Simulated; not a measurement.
## Hf₂N₂: single-point calculation

The run: single-point calculation of Hf₂N₂. Method and program: RKS PBE0-d3bj/def2-SVP.

Some settings of this run were made unusual or wrong on purpose. The geometry comes from this level: r2SCAN-D4/def2-TZVP. Figures and captions count atoms from 1; the log counts them from 0 in places.

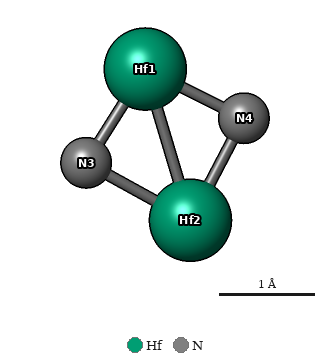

**Figure 1.** The structure as given in the input (ball-and-stick view, seen on its broad side; atoms are numbered from 1 in the order of the input). Sticks mark near contacts.

## Input file
```yaml
crystal:
  periodic: [false, false, false]
  atoms:
    - {symbol: Hf, position_ang: [0.772814, 0.352755, 0.022700]}
    - {symbol: Hf, position_ang: [-0.756808, -0.307343, -0.041391]}
    - {symbol: N, position_ang: [-0.274950, 0.863561, -0.042307]}
    - {symbol: N, position_ang: [0.370552, -0.745014, 0.040946]}
basis:
  gaussian: {orbitals: def2-SVP, point_charges: [{charge: -1.00, position_ang: [5.062, 0.616, 0.383]}]}
hamiltonian: {xc: {name: PBE0}, dispersion: d3bj}
output: {forces: true}
```

Hardware: 4 threads of Arm Neoverse V1, 23 GiB of memory available, shared host.

Command:
```bash
dft run in.yaml --threads 4 --pin off --events-out ev --progress --plain --max-ram 3916MiB
```

## Log
```
Functional definition: PBE0
  name "PBE0"
  cite "Adamo & Barone, J. Chem. Phys. 110, 6158 (1999) doi:10.1063/1.478522"
  cite "Perdew, Burke & Ernzerhof, Phys. Rev. Lett. 77, 3865 (1996) doi:10.1103/PhysRevLett.77.3865"
  parent pbe
  parameter a = 0.25
  parameter kappa = 0.804
  parameter beta = 0.06672455060314922
  exchange = (1 - a)*pbe_x(kappa = kappa, mu = beta*pi^2/3) + a*exact_x
  correlation = pbe_c(beta = beta)
928 factors; integrals over basis functions are off by at most 2.9e-4 eV
mean field evaluation 1: about -5442.6299 eV, gradient 1.3e2 eV
mean field evaluation 2: about -5320.4507 eV, gradient 2.6e2 eV
mean field evaluation 4: about -5470.3831 eV, gradient 4.3e1 eV
mean field evaluation 8: about -5474.4277 eV, gradient 7.7e-1 eV
mean field evaluation 16: about -5474.8957 eV, gradient 6.1e-4 eV
mean field -5474.89574864 eV, -201.1987077448 hartree, gradient 2.4e-5 eV, S^2 0.000000; 0 other end points of the search recorded, 0 dependent functions left out
the calculation of the forces begins
reference -5474.89577173 eV, -201.1987085934 hartree; 19, 19 occupied and 73, 73 virtual orbitals, 928 factors
Total energy: -5474.99143948 eV, -201.2022243185 hartree
Atom 0 at     0.772814     0.352755     0.022700 Å, force   233.330928    95.279364     7.952063 eV/Å
Atom 1 at    -0.756808    -0.307343    -0.041391 Å, force  -201.964924   -70.453182   -10.366339 eV/Å
Atom 2 at    -0.274950     0.863561    -0.042307 Å, force   -77.282290   115.306169    -6.046647 eV/Å
Atom 3 at     0.370552    -0.745014     0.040946 Å, force    46.063146  -140.113599     8.467947 eV/Å
Dipole moment:     1.051892     0.288580     0.071986 e Å
```

## What the run reported

```csv
quantity,value
outcome,converged
total energy,−5474.9914 eV
mean-field energy,−5474.8958 eV
dispersion energy,−0.0957 eV
SCF solution under orbital rotations,stable
largest force (length of the vector),252.160 eV/Å
dipole moment,5.25 D
wall time,1.8 s (CPU time 6.4 s)
peak memory,0.29 GiB
```

This input holds a deliberate fault: squeeze. The program still converged, but the numbers can't be taken as results for the intended system.
